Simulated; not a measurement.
# PBE/aug-cc-pVTZ run of CO (carbon monoxide)

What is the vertical ionisation energy of CO (carbon monoxide) at PBE/aug-cc-pVTZ? 

The results are computed with an electronic-structure code.

38 further runs of the same task are left out: 38 set aside as unsound or not needed.

**What was measured.**

NIST CCCBDB quotes, for the gas: vertical ionisation energy 14.01 eV.

The runs below are set against these values where they give the same quantity.

### 1 The system as given

CO: 2 atoms, total charge 0, spin state singlet. SMILES: `[C-]#[O+]`. Geometry: relaxed at PBE0-D4/def2-TZVP.

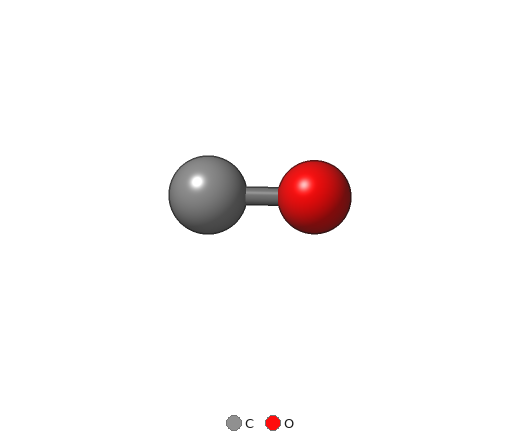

The structure, seen from a chosen angle (carbon grey, oxygen red).

### 2 A single-point energy at PBE/aug-cc-pVTZ

The input, input.yaml:

```yaml
crystal:
  periodic: [false, false, false]
  atoms:
    - symbol: C
      position_ang: [0.479900, -0.155100, 0.247200]
    - symbol: O
      position_ang: [-0.479900, 0.155100, -0.247200]
basis:
  gaussian: {orbitals: aug-cc-pVTZ}
hamiltonian: {xc: pbe}
accuracy: high
output: {orbitals: {seedname: orbitals}}
```

On the command line:

```console
$ dft run input.yaml --threads 1 --pin off --max-ram 3480MiB --events-out events.jsonl --progress --plain --runs-dir runs
```

The log of the run:

```text
Warning: RAYON_NUM_THREADS=1 ignored (pool sized by the plan → 1); use --threads N
Functional definition: PBE
  name "PBE"
  parameter kappa = 0.804
  parameter beta = 0.06672455060314922
  exchange = pbe_x(kappa = kappa, mu = beta*pi^2/3)
  correlation = pbe_c(beta = beta)
1246 factors; integrals over basis functions are off by at most 3.0e-9 eV
mean field evaluation 1: about -3078.8706 eV, gradient 3.8e1 eV
mean field evaluation 2: about -3071.2103 eV, gradient 7.7e1 eV
mean field evaluation 4: about -3081.1483 eV, gradient 1.4e0 eV
mean field evaluation 8: about -3081.1519 eV, gradient 4.4e-3 eV
mean field evaluation 16: about -3081.1519 eV, gradient 4.3e-8 eV
mean field -3081.15194252 eV, -113.2302454079 hartree, gradient 1.8e-8 eV, S^2 0.000000; 0 other end points of the search recorded, 0 dependent functions left out
reference -3081.15194594 eV, -113.2302455336 hartree; 7, 7 occupied and 85, 85 virtual orbitals, 1246 factors
Total energy: -3081.15194594 eV, -113.2302455336 hartree
```

Wall time 1.8 s (1 thread of Arm Neoverse V2, shared host); peak memory 0.15 GiB.

### 3 The doublet cation

The input, molecule.yaml:

```yaml
basis:
  gaussian:
    orbitals: aug-cc-pVTZ
crystal:
  periodic: [false, false, false]
  atoms:
    - symbol: C
      position_ang: [0.479900, -0.155100, 0.247200]
    - symbol: O
      position_ang: [-0.479900, 0.155100, -0.247200]
total_charge: 1
magnetization:
  spin_polarized: true
  initial_magnetization: 1
hamiltonian:
  xc: {name: PBE}
accuracy: high
output: {orbitals: {seedname: orbitals}}
```

On the command line:

```console
$ dft run molecule.yaml --threads 1 --pin off --max-ram 3480MiB --events-out events.jsonl --progress --plain --runs-dir runs
```

The log of the run:

```text
Warning: RAYON_NUM_THREADS=1 ignored (pool sized by the plan → 1); use --threads N
Functional definition: PBE
  name "PBE"
  parameter kappa = 0.804
  parameter beta = 0.06672455060314922
  exchange = pbe_x(kappa = kappa, mu = beta*pi^2/3)
  correlation = pbe_c(beta = beta)
1246 factors; integrals over basis functions are off by at most 3.0e-9 eV
mean field evaluation 1: about -3049.1920 eV, gradient 7.7e1 eV
mean field evaluation 2: about -2914.1562 eV, gradient 1.7e2 eV
mean field evaluation 4: about -3067.0811 eV, gradient 7.9e0 eV
mean field evaluation 8: about -3067.2993 eV, gradient 4.8e-2 eV
mean field evaluation 16: about -3067.2993 eV, gradient 2.2e-6 eV
mean field -3067.29933544 eV, -112.7211714871 hartree, gradient 3.8e-9 eV, S^2 0.763662; 0 other end points of the search recorded, 0 dependent functions left out
reference -3067.29933802 eV, -112.7211715820 hartree; 7, 6 occupied and 85, 86 virtual orbitals, 1246 factors
Total energy: -3067.29933802 eV, -112.7211715820 hartree
```

Wall time 2.4 s (1 thread of Arm Neoverse V2, shared host); peak memory 0.17 GiB.

### 4 Outcome

Level: PBE/aug-cc-pVTZ.

| quantity | value |
| --- | --- |
| singlet CO: total energy | -113.23025 Eh |
| singlet CO: HOMO energy | -9.03 eV |
| singlet CO: LUMO energy | -1.96 eV |
| singlet CO: HOMO–LUMO gap | 7.07 eV |
| doublet cation: total energy | -112.72117 Eh |
| doublet cation: HOMO energy (highest over α and β) | -21.80 eV |
| doublet cation: LUMO energy (lowest over α and β) | -18.37 eV |
| doublet cation: ⟨S²⟩ | 0.764 |
| vertical ionisation energy (to the doublet cation) | 13.853 eV |

What this shows: Removing an electron at fixed nuclei costs 13.85 eV (1337 kJ/mol). −ε(HOMO) before ionisation, 9.03 eV, is 4.82 eV below this ionisation energy. The measured vertical value is 14.01 eV (NIST CCCBDB): this level is 0.16 eV (1.1 %) too low.
